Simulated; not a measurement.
# How much light does one layer of PbIBr absorb?

A sheet of PbIBr, a = 4.578 Å in the plane. Its cell was built from a single layer of PbI₂, with the I of the upper face replaced by Br. The run used PBE, from independent transitions between the bands, on a mesh of 12 × 12 × 1 k-points, with Gaussian lines of 0.17 eV full width. The curve is for a free sheet in a vacuum, with light falling on it at a right angle.

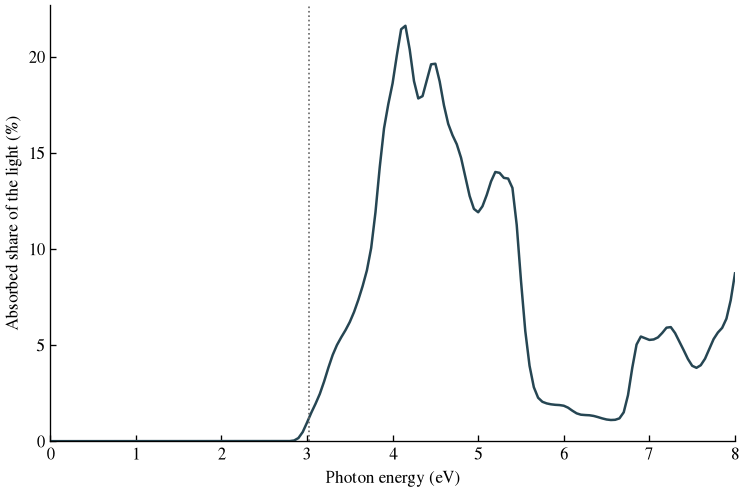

The dotted line marks the smallest vertical gap on the mesh, 3.02 eV. In the range drawn absorption is strongest at 4.2 eV, where the sheet takes up 21.6 % of the light.

The attraction between electron and hole, which binds excitons especially strongly in sheets, is left out. Local fields are left out too. The smallest gap of all, 2.70 eV on the mesh, is indirect; the weak absorption that sets in there needs phonons and is missing here. PBE as a rule gives too small a gap, which the missing attraction, strong in sheets, offsets in part. Spin–orbit coupling, sizeable for Pb and I, isn't included. Whether the sheet is stable in this form isn't tested.

Unless a measurement is named, the values are calculated.

Cost of the run (SCF and optical response, PBE, PbIBr, 3 atoms, k-mesh 7×7×1, cutoff 420 eV, dense mesh 12×12×1): 1.8 min of wall time on 4 threads of Intel Xeon Platinum 8559C (Emerald Rapids), shared host.
